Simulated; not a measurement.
# Relaxation around Sb on the P site in AlP

Sb on the P site in AlP, a crystal with space group F4̄3m: charge state −1, in a supercell of 54 atoms whose total spin moment was set to 1 μB. The atoms were relaxed with r²SCAN.

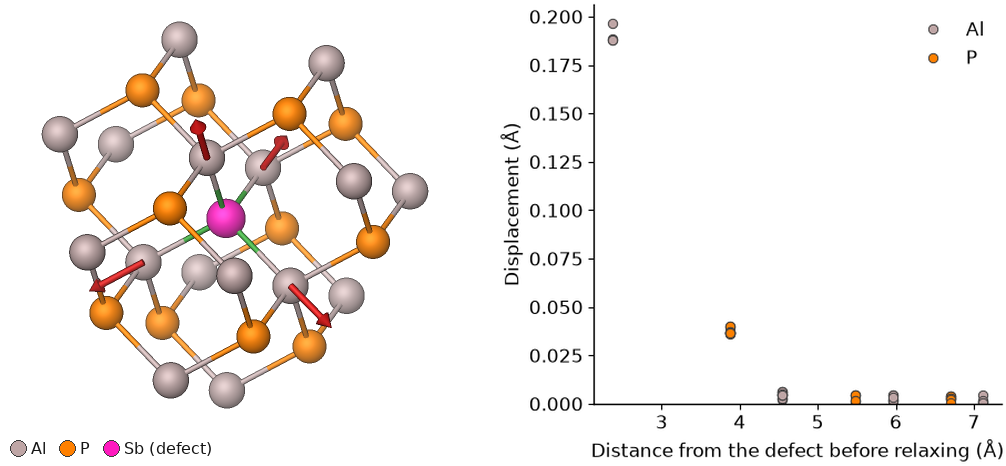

Left: the surroundings of the defect before relaxing, with arrows 8 times as long as the displacements. Right: how far each other atom moves.

The nearest neighbours of the Sb atom are four Al. Their distance from it grows from 2.37 to 2.56 Å on average. The largest displacement of another atom is 0.20 Å; beyond 5.8 Å, half the shortest distance between a defect and its periodic image, no atom moves by more than 0.01 Å.

The run (relaxation of atoms, r2SCAN, spin-polarised, Al27SbP26, 54 atoms, charge -1, k-mesh 2×2×2, cutoff 500 eV) took 12 min on 4 threads of Arm Neoverse V1, shared host.
